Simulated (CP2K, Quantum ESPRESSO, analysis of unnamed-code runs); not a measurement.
**Levels of Li_Cl in LiCl (Fm-3m), rung by rung (CP2K)**

Question: at which Fermi levels does Li_Cl in LiCl (Fm-3m) change its charge, and how much of the answer depends on the basis and the functional? The model is a cell of 64 host atoms with 1 Cl taken out and 1 Li put in.

Calculated with CP2K 2026.2; CP2K Gaussian and plane waves DFT, PBEsol, SR-DZVP basis, GTH potentials; charged supercells in a uniform background, point-charge correction with alignment at far sites; the defect is named by its starting site, which the atom put in leaves on relaxing, at some charges or all; energies and band edges count from a defect-free reference that was run again at each level.

## Step 1: The starting structure

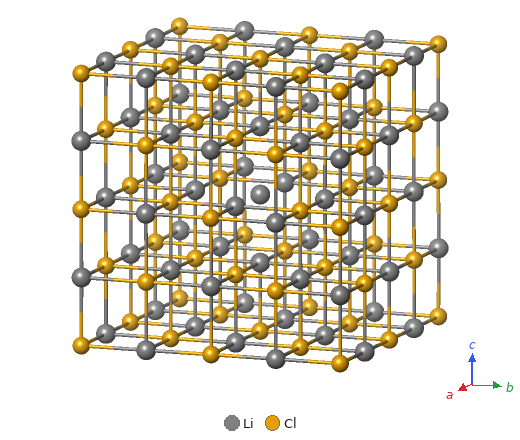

The starting structure, seen slightly off an axis (lithium grey, chlorine orange). Some periodic images of atoms are drawn too.

The cell holds 64 atoms: 33 Li and 31 Cl. Cell: a = 10.168 Å, b = 10.168 Å, c = 10.168 Å, α = 90.0°, β = 90.0°, γ = 90.0°. It derives from LiCl (space group Fm-3m). Nearest the centre at fractional (0.250, 0.500, 0.500): Li31 at 0.00 Å, Li28 at 2.54 Å, Li19 at 2.54 Å, Li25 at 2.55 Å, Li27 at 2.55 Å, Li12 at 2.55 Å, Li57 at 2.55 Å, Cl16 at 3.60 Å.

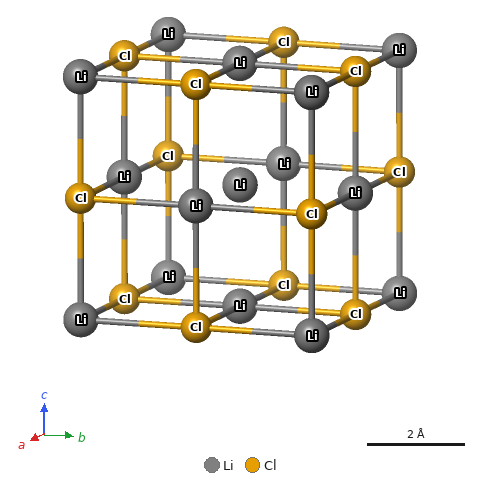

The atoms within 5 Å of the centre.

Known beforehand: the electronic dielectric constant, 3.07, and the static one, 11.73, from a response run on this crystal (DFPT, PBEsol, Quantum ESPRESSO) at that run's own cell.

The cell's shortest repeat is 10.2 Å.

The lattice is that of the generated start and is not relaxed at this level, so the cell is under some stress. The defect cells started from host positions that belonged to a slightly different cell and were relaxed from there (far atoms can keep part of that offset, which is not corrected); the defect-free reference was therefore run again, with its atoms relaxed in this cell from the symmetric sites after random displacements of about 0.02 Å, and all energies, band edges, site potentials and the largest displacements by state count from it. The distances above are those of the first positions.

## Step 2: Band edges

Levels are counted from the valence top, which comes from the defect-free supercell, zone centre alone; the energy of the host comes from the defect-free supercell at the defects' own k-points, so that the host's part of the sampling error cancels.

The reference run again (same program, basis, grids and k-point as the defect cells; input and log not shown here) gives a total energy of -19569.830 eV, 0.009 eV below the mismatched cell, a highest filled level at 0.682 eV and a lowest empty one at 6.890 eV on its own zero.

The gap at this level is 6.21 eV.

Test of the sampling: at the zone centre alone the host's energy lies 8 meV an atom above its value on a dense mesh of the primitive cell, both taken in plane waves, close enough for the relaxations.

## Step 3: Relaxing each charge state

Each state starts from the atoms near the defect displaced at random, so that no symmetry of the ideal site is imposed. An odd electron count needs spin polarisation, and the total moment is held fixed to keep the state apart from its neighbours in spin. Charge +1 is shown in full.

The input, defect.inp:

```
&GLOBAL
  PROJECT defect
  RUN_TYPE GEO_OPT
  PRINT_LEVEL LOW
&END GLOBAL
&FORCE_EVAL
  METHOD QS
  &DFT
    BASIS_SET_FILE_NAME BASIS_MOLOPT
    POTENTIAL_FILE_NAME GTH_POTENTIALS
    UKS T
    MULTIPLICITY 2
    CHARGE 1
    &MGRID
      CUTOFF 500
      REL_CUTOFF 45
      NGRIDS 5
    &END MGRID
    &QS
      METHOD GPW
      EPS_DEFAULT 1.0E-10
      EXTRAPOLATION USE_PREV_P
    &END QS
    &SCF
      SCF_GUESS ATOMIC
      EPS_SCF 1.0E-5
      MAX_SCF 150
      ADDED_MOS 16 16
      CHOLESKY OFF
      EPS_EIGVAL 1.0E-7
      &DIAGONALIZATION ON
        ALGORITHM STANDARD
      &END DIAGONALIZATION
      &MIXING ON
        METHOD BROYDEN_MIXING
        ALPHA 0.2
        BETA 1.5
        NBUFFER 8
      &END MIXING
      &SMEAR ON
        METHOD FERMI_DIRAC
        ELECTRONIC_TEMPERATURE [K] 116.045
        FIXED_MAGNETIC_MOMENT 1
      &END SMEAR
    &END SCF
    &XC
      &XC_FUNCTIONAL
        &GGA_X_PBE_SOL
        &END GGA_X_PBE_SOL
        &GGA_C_PBE_SOL
        &END GGA_C_PBE_SOL
      &END XC_FUNCTIONAL
    &END XC
    &PRINT
      &KPOINTS ON
      &END KPOINTS
      &MULLIKEN ON
        &EACH
          QS_SCF 0
          GEO_OPT 0
          CELL_OPT 0
          MD 0
        &END EACH
        ADD_LAST NUMERIC
      &END MULLIKEN
      &MO ON
        ENERGIES T
        OCCUPATION_NUMBERS T
        &EACH
          QS_SCF 0
          GEO_OPT 0
          CELL_OPT 0
          MD 0
        &END EACH
        ADD_LAST NUMERIC
      &END MO
      &E_DENSITY_CUBE ON
        STRIDE 2 2 2
        &EACH
          QS_SCF 0
          GEO_OPT 0
          CELL_OPT 0
          MD 0
        &END EACH
        ADD_LAST NUMERIC
      &END E_DENSITY_CUBE
      &V_HARTREE_CUBE ON
        STRIDE 2 2 2
        &EACH
          QS_SCF 0
          GEO_OPT 0
          CELL_OPT 0
          MD 0
        &END EACH
        ADD_LAST NUMERIC
      &END V_HARTREE_CUBE
    &END PRINT
  &END DFT
  &SUBSYS
    &CELL
      A 10.1684892000 0.0000000000 0.0000000000
      B 0.0000000000 10.1684892000 0.0000000000
      C 0.0000000000 0.0000000000 10.1684892000
      PERIODIC XYZ
    &END CELL
    &COORD
      Li  -0.0102277375 -0.0077383156 -0.0096362375
      Li  0.0421771626 2.5334265891 2.5372264001
      Li  2.5356662625 -0.0068243156 2.5382977625
      Li  2.5421792625 2.5387946844 -0.0153952375
      Cl  -0.0121537375 -0.0048553156 2.5373367625
      Cl  -0.0056787375 2.5427736844 -0.0104212375
      Cl  2.5374242625 -0.0098263156 -0.0085922375
      Cl  2.5382069728 2.4976865345 2.5613385037
      Li  -0.0105817375 -0.0153183156 5.0886337625
      Li  0.0194195555 2.5785411837 7.6373786044
      Li  2.5339572625 -0.0116773156 7.6322627625
      Li  2.5167014738 2.5478441960 5.1260382168
      Cl  -0.0108247375 -0.0087563156 7.6360807625
      Cl  0.0331741350 2.5061948948 5.0979570454
      Cl  2.5357502625 -0.0095753156 5.0854367625
      Cl  2.5221900963 2.5117487292 7.6666541112
      Li  -0.0073087375 5.0904656844 -0.0063182375
      Li  0.0237302200 7.6021445750 2.5250091885
      Li  2.5556003123 5.0819222927 2.5917034454
      Li  2.5405082625 7.6344466844 -0.0073902375
      Cl  0.0101863493 5.1044302551 2.5019227750
      Cl  -0.0066917375 7.6347656844 -0.0083462375
      Cl  2.5392412625 5.0904836844 -0.0083712375
      Cl  2.5035441031 7.6614962978 2.5177697912
      Li  -0.0007109309 5.1152738400 5.0626779732
      Li  -0.0406123873 7.6594643288 7.6098092971
      Li  2.5758427022 5.1050743261 7.6044843269
      Li  2.5351423792 7.5794547130 5.0887824032
      Cl  -0.0306718169 5.1102271877 7.6028586659
      Cl  -0.0559516277 7.6480591054 5.0896733138
      Li  2.5060632211 5.1014242278 5.1230924907
      Cl  2.5370255775 7.6238625896 7.6844110189
      Li  5.0806142625 -0.0078313156 -0.0089772375
      Li  5.0851430502 2.5543815847 2.5855660851
      Li  7.6283982625 -0.0012783156 2.5379747625
      Li  7.6361452625 2.5456506844 -0.0117152375
      Cl  5.0864672625 -0.0059923156 2.5368717625
      Cl  5.0874382625 2.5416156844 -0.0140812375
      Cl  7.6330522625 -0.0075863156 -0.0106852375
      Cl  7.6341672625 2.5435446844 2.5371687625
      Li  5.0836542625 -0.0126103156 5.0860007625
      Li  5.1070226372 2.4893567905 7.6394427980
      Li  7.6275272625 -0.0091283156 7.6376177625
      Li  7.6470352625 2.5343456844 5.0854087625
      Cl  5.0835692625 -0.0109273156 7.6359517625
      Cl  5.0713924559 2.5761116795 5.1071589733
      Cl  7.6350942625 -0.0087613156 5.0861307625
      Cl  7.6388462625 2.5387186844 7.6349107625
      Li  5.0851152625 5.0924306844 -0.0041862375
      Li  5.1283310845 7.6151828367 2.5292779942
      Li  7.6356992625 5.0942986844 2.5416747625
      Li  7.6316322625 7.6414356844 -0.0068652375
      Cl  5.0610636326 5.0645327901 2.5092498117
      Cl  5.0857902625 7.6370236844 -0.0060942375
      Cl  7.6323872625 5.0941796844 -0.0055182375
      Cl  7.6351832625 7.6385236844 2.5382747625
      Li  5.0711842904 5.1099767079 5.1270634628
      Li  5.0858284648 7.6355970110 7.6843005927
      Li  7.6385542625 5.0882826844 7.6400667625
      Li  7.6336482625 7.6333366844 5.0828207625
      Cl  5.1271382054 5.0868101506 7.6679619172
      Cl  5.0550951713 7.6570658194 5.1208802017
      Cl  7.6381972625 5.0873366844 5.0902047625
      Cl  7.6350022625 7.6347256844 7.6331747625
    &END COORD
    &KIND Li
      BASIS_SET DZVP-MOLOPT-SR-GTH-q3
      POTENTIAL GTH-PBE-q3
    &END KIND
    &KIND Cl
      BASIS_SET DZVP-MOLOPT-SR-GTH-q7
      POTENTIAL GTH-PBE-q7
    &END KIND
    &PRINT
      &ATOMIC_COORDINATES ON
      &END ATOMIC_COORDINATES
      &CELL ON
      &END CELL
    &END PRINT
  &END SUBSYS
  &PRINT
    &FORCES ON
    &END FORCES
  &END PRINT
&END FORCE_EVAL
&MOTION
  &GEO_OPT
    OPTIMIZER BFGS
    MAX_ITER 80
    MAX_FORCE [eV*angstrom^-1] 0.04
    RMS_FORCE [eV*angstrom^-1] 0.04
    MAX_DR 5.0E-2
    RMS_DR 3.0E-2
  &END GEO_OPT
  &PRINT
    &TRAJECTORY ON
    &END TRAJECTORY
    &CELL ON
    &END CELL
    &FORCES ON
    &END FORCES
    &RESTART OFF
    &END RESTART
    &RESTART_HISTORY OFF
    &END RESTART_HISTORY
  &END PRINT
&END MOTION
```

Launch:

```
> OMP_NUM_THREADS=1 cp2k.psmp -i defect.inp -o defect.out
```

Numbers of over 12 decimals in the logs are rounded to 6 here.

Output:

```text
CP2K| version string:                                       CP2K version 2026.2
 CP2K| Input file name                                                defect.inp

[...]
GLOBAL| Basis set file name                                        BASIS_MOLOPT
 GLOBAL| Potential file name                                      GTH_POTENTIALS
[...]
GLOBAL| Project name                                                     defect
 GLOBAL| Run type                                                        GEO_OPT
[...]
GLOBAL| Total number of message passing processes                             1
 GLOBAL| Number of threads for this process                                    1
[...]
CELL| Volume [angstrom^3]:                                          1051.403201
 CELL| Vector a [angstrom]:      10.168     0.000     0.000   |a| =    10.168489
 CELL| Vector b [angstrom]:       0.000    10.168     0.000   |b| =    10.168489
 CELL| Vector c [angstrom]:       0.000     0.000    10.168   |c| =    10.168489
 CELL| Angle (b,c), alpha [degree]:                                    90.000000
 CELL| Angle (a,c), beta  [degree]:                                    90.000000
 CELL| Angle (a,b), gamma [degree]:                                    90.000000
 CELL| Numerically orthorhombic:                                             YES
 CELL| Periodicity                                                           XYZ

[...]
TOTAL NUMBERS AND MAXIMUM NUMBERS

  Total number of            - Atomic kinds:                                   2
                             - Atoms:                                         64
                             - Shell sets:                                    64
                             - Shells:                                       287
                             - Primitive Cartesian functions:                289
                             - Cartesian basis functions:                    632
                             - Spherical basis functions:                    601

  Maximum angular momentum of- Orbital basis functions:                        2
                             - Local part of the GTH pseudopotential:          6
                             - Non-local part of the GTH pseudopotential:      2

 MODULE QUICKSTEP: ATOMIC COORDINATES IN ANGSTROM

   Atom Kind Element         X             Y             Z       Z(eff)     Mass
[... as in the input ...]

 SCF PARAMETERS         Density guess:                                    ATOMIC
                        --------------------------------------------------------
                        max_scf:                                             150
                        max_scf_history:                                       0
                        max_diis:                                              4
                        --------------------------------------------------------
                        eps_scf:                                        1.00E-05
                        eps_scf_history:                                0.00E+00
                        eps_diis:                                       1.00E-01
                        eps_eigval:                                     1.00E-07
                        --------------------------------------------------------
                        level_shift [a.u.]:                             0.000000
                        added MOs                                        16   16
                        --------------------------------------------------------
                        Mixing method:                            BROYDEN_MIXING
                                                charge density mixing in g-space
                        --------------------------------------------------------
                        Smear method:                                FERMI_DIRAC
                        Electronic temperature [K]:                        116.0
                        Electronic temperature [a.u.]:                  3.67E-04
                        Accuracy threshold:                             1.00E-10
                        Fixed magnetic moment set to:                        1.0
                        --------------------------------------------------------
                        No outer SCF

 BFGS| Use rational function optimization for step estimation:                NO
 BFGS| Use model Hessian for initial guess:                                  YES
 BFGS| Restart Hessian:                                                       NO
 BFGS| Trust radius:                                                       0.472

[...]
***                     STARTING GEOMETRY OPTIMIZATION                      ***
 ***                                   BFGS                                  ***
[...]
Extrapolation method: initial_guess

 Spin 1

 Number of electrons:                                                        158
 Number of occupied orbitals:                                                158
 Number of molecular orbitals:                                               174

 Spin 2

 Number of electrons:                                                        157
 Number of occupied orbitals:                                                157
[...]
***                    GEOMETRY OPTIMIZATION COMPLETED                      ***
[...]
write_final_structure: Optimization converged, writing XYZ file gladly:
  defect-FINAL-1_19.xyz

 write_final_structure: Optimization converged, writing CIF file gladly:
  defect-FINAL-1_19.cif

 write_final_structure: Done!

                    Reevaluating energy at the minimum

 Extrapolation method: previous_p

 Spin 1

 Number of electrons:                                                        158
 Number of occupied orbitals:                                                158
 Number of molecular orbitals:                                               174

 Spin 2

 Number of electrons:                                                        157
 Number of occupied orbitals:                                                157
 Number of molecular orbitals:                                               173

 Number of orbital functions:                                                601
 Number of independent orbital functions:                                    601

 SCF WAVEFUNCTION OPTIMIZATION

  Step     Update method    Convergence         Total energy    Change
  ------------------------------------------------------------------------------
     1 Broy./Diag. 0.20E+00     0.00003722      -711.6463408699 -7.12E+02
     2 Broy./Diag. 0.20E+00     0.00000044      -711.6462990136  4.19E-05

  *** SCF run converged in     2 steps ***

  Electronic density on regular grids:       -314.9999999998        0.0000000002
  Core density on regular grids:              315.9999999634       -0.0000000366
  Total charge density on r-space grids:        0.9999999635
  Total charge density g-space grids:           0.9999999635

  Overlap energy of the core charge distribution:               1.16e-12
  Self energy of the core charge distribution:              -1254.582185
  Core Hamiltonian energy:                                    251.439618
  Hartree energy:                                             440.711588
  Exchange-correlation energy:                               -149.215321
  Electronic entropic energy:                                  -0.000000
  Fermi energy:                                                 0.216100

  Total energy:                                              -711.646299
  Total energy (extrapolated to T->0):                       -711.646299

 MO| ALPHA EIGENVALUES AND OCCUPATION NUMBERS
 MO|
 MO|  Index      Eigenvalue [a.u.]        Eigenvalue [eV]             Occupation
 [... lower levels ...]
 MO|    149               0.012582               0.342384               1.000000
 MO|    150               0.012684               0.345137               1.000000
 MO|    151               0.012741               0.346700               1.000000
 MO|    152               0.012951               0.352407               1.000000
 MO|    153               0.012988               0.353414               1.000000
 MO|    154               0.013048               0.355067               1.000000
 MO|    155               0.019507               0.530817               1.000000
 MO|    156               0.020415               0.555513               1.000000
 MO|    157               0.020431               0.555946               1.000000
 MO|    158               0.153375               4.173539               1.000000
[...]
MO| Sum:                                                             158.000000
 MO| E(Fermi):            0.243438 a.u.          6.624284 eV
 MO| Band gap:            0.101781 a.u.          2.769592 eV

 MO| BETA EIGENVALUES AND OCCUPATION NUMBERS
 MO|
 MO|  Index      Eigenvalue [a.u.]        Eigenvalue [eV]             Occupation
 [... lower levels ...]
[...]
MO|    169               0.311516               8.476787               0.000000
 MO|    170               0.326831               8.893532               0.000000
 MO|    171               0.326950               8.896774               0.000000
 MO|    172               0.330572               8.995319               0.000000
 MO|    173               0.331084               9.009256               0.000000
 MO| Sum:                                                             157.000000
 MO| E(Fermi):            0.188763 a.u.          5.136494 eV
 MO| Band gap:            0.179948 a.u.          4.896643 eV

  Integrated spin density:                                          1.0000000000
  Integrated absolute spin density:                                 1.0150624347

 The sum of alpha and beta density is written in Cube    file format to the file:

 defect-ELECTRON_DENSITY-1_19.cube

 The spin density is written in Cube    file format to the file:

 defect-SPIN_DENSITY-1_19.cube

 !-----------------------------------------------------------------------------!
                     Mulliken Population Analysis

 #  Atom  Element  Kind  Atomic population (alpha,beta) Net charge  Spin moment
       1     Li       1         1.282016     1.269361     0.448623     0.012655
       2     Li       1         1.244321     1.281505     0.474174    -0.037184
       3     Li       1         1.274585     1.269593     0.455821     0.004992
       4     Li       1         1.270331     1.265097     0.464572     0.005234
       5     Cl       2         3.722114     3.722364    -0.444478    -0.000250
       6     Cl       2         3.721864     3.722098    -0.443962    -0.000234
       7     Cl       2         3.720436     3.721938    -0.442373    -0.001502
       8     Cl       2         3.716067     3.718010    -0.434076    -0.001943
       9     Li       1         1.270710     1.265766     0.463523     0.004944
      10     Li       1         1.225026     1.280846     0.494128    -0.055820
[...]
60     Li       1         1.274188     1.269631     0.456181     0.004558
      61     Cl       2         3.716150     3.718184    -0.434334    -0.002034
      62     Cl       2         3.718573     3.721729    -0.440302    -0.003156
      63     Cl       2         3.715175     3.715151    -0.430326     0.000024
      64     Cl       2         3.722200     3.722459    -0.444659    -0.000258
 # Total charge and spin      158.000000   157.000000     1.000000     1.000000

 !-----------------------------------------------------------------------------!

 ENERGY| Total FORCE_EVAL ( QS ) energy [hartree]           -711.646299
```

The job ended after 1.9 h (1 thread of Arm Neoverse V1, shared host; peak memory 3.3 GiB).

The trajectory file begins after the first move, so step 0 below is not the start; the moves count from the displaced start. The last entry is the final structure solved once more.

(Continued in part 2 of 2.)

[Logs are printed without paths, hosts, clocks, repeated set-up lines and the standing remarks that a program may print on its own settings, such as how far it seeks lower states.]

[Hosts, paths, dates, database ids (printed as entryN), source tags and the programs' standing remarks are cut or masked in the printed files.]

[For some hosts the program warned that the k-mesh of the response run may be too coarse for force constants and the static dielectric constant; such warnings are not shown here.]

[Charge tables in the logs are Mulliken or Hirshfeld populations, whose sizes and signs can differ; where basis functions stand at a vacancy, SIESTA counts their charge against the missing atom's valence.]

[In relaxation paths of CP2K, step 0 can be the structure after the first move, since the trajectory file begins there, and the last row can be the final structure solved once more.]

[This study's Quantum ESPRESSO runs used version 7.5.]
